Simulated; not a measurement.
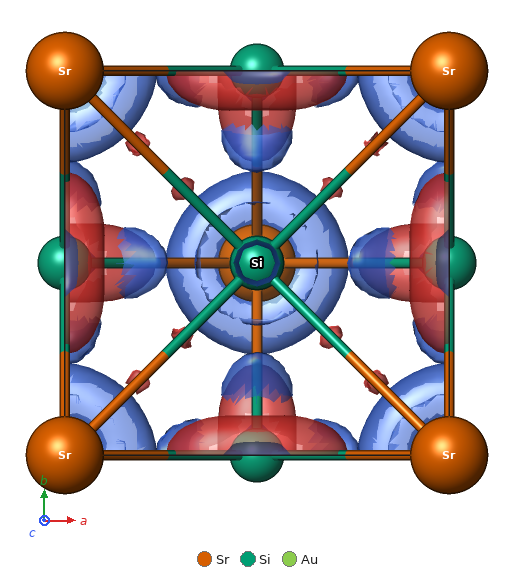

Figure 1: SrSi3Au. Density of the crystal less the densities of its Sr sublattice and of the rest (Si and Au), each computed alone with the atoms in place (the rest with spin, the Sr sublattice without): red surfaces at +0.02 and blue ones at −0.02 e/Å³, in the conventional cell seen along the c axis (the regions close to the nuclei are left out). Cores are masked to 1.0 Å (Sr), 0.8 Å (Si) and 0.9 Å (Au).

Space group I4mm. The cell comes from a database of computed structures, not from a measurement.

All numbers below come from DFT r2SCAN, scalar-relativistic, plane waves, PAW.

In a PAW calculation such maps are meaningful between the atoms, not at the nuclei.

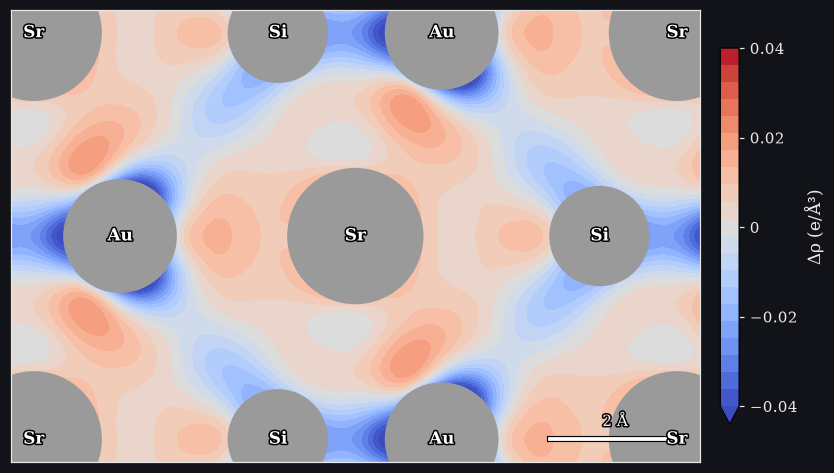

The same field as a map on the (11̄0) plane of the conventional cell, with grey discs over the atomic cores.

**How does charge move when the Sr sublattice is put in?**

Over the whole cell, outside the masked cores, the largest gain, 0.03 e/Å³, lies 0.9 Å from a silicon nucleus (the plane drawn doesn't reach it), and the largest loss lies at the edge of the masked core of Au.
About 0.4 e is rearranged for each Sr atom.
By Bader's partition Sr carries +1.41 e, so it gives electrons to the rest. Among metals such charges hang on how the charge between the atoms is shared out.

**What is E(crystal) − E(Sr sublattice) − E(rest) for each Sr atom?**

E(crystal) − E(Sr sublattice) − E(rest) is −4.4 eV for each Sr atom (negative: bound). The references are the frozen sublattices, not the elements, so this isn't a formation energy. A moment in a sublattice run without spin would make it less negative.

Timing: 3 timed runs behind this took 9.1 to 87 s of wall time each, on 2 threads of Arm Neoverse V1. Launch command: `dft run input.yaml --threads 2 --pin off --max-ram 4096MiB --backend cpu --events-out ev --progress --plain --runs-dir out`. The hosts were shared, so the times are rough. The program was a development build.
